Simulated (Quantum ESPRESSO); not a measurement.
# Which phonons couple to the electrons of K

K, cubic, space group Im3̄m (No. 229), with a = 5.225 Å. Computed with PBEsol in Quantum ESPRESSO: phonons by linear response on 4 × 4 × 4 wavevectors, at the computed lattice constants.

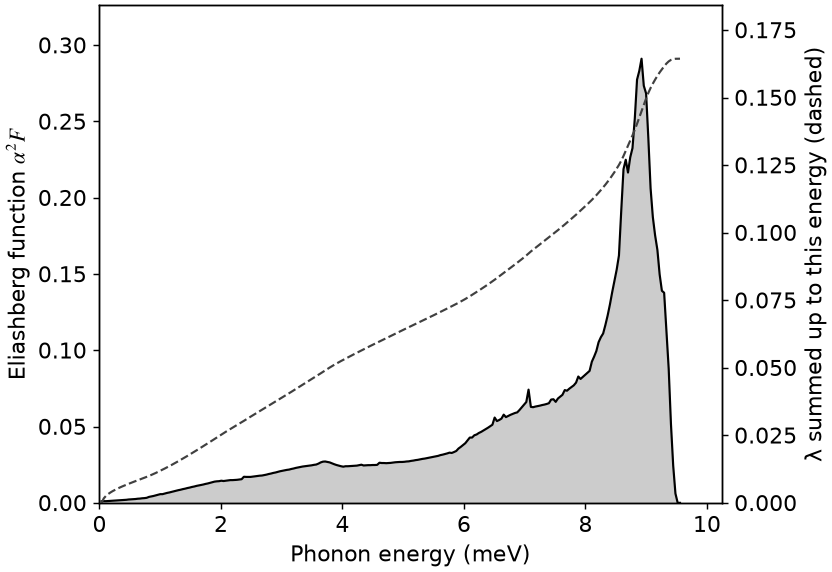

α²F counts the phonons at each energy, weighted by how strongly they scatter electrons at the Fermi level; λ is twice the integral of α²F(ω)/ω. The dashed line ends at λ = 0.16. Phonons under 6.5 meV supply half of it. The logarithmic mean of the phonon energies, weighted by the coupling, is 4.9 meV.

Measured cost of this study's runs, whether or not they are used above (PBEsol, K, 1 atom, k-mesh 12×12×12, cutoff 74 Ry, q-mesh 4×4×4), on shared hosts:

| program | run | hardware | wall time |
| --- | --- | --- | --- |
| Quantum ESPRESSO's ph.x | phonons by linear response | 4 MPI ranks of Intel Xeon at 2.70GHz | 66 min |
| Quantum ESPRESSO's matdyn.x | phonon density of states, Eliashberg function | 1 thread of Intel Xeon at 2.70GHz | 6.2 s |

Each time is that of one step. Some steps read the files of earlier runs, which need not all be listed here.

[This study's Quantum ESPRESSO runs used version 7.5.]
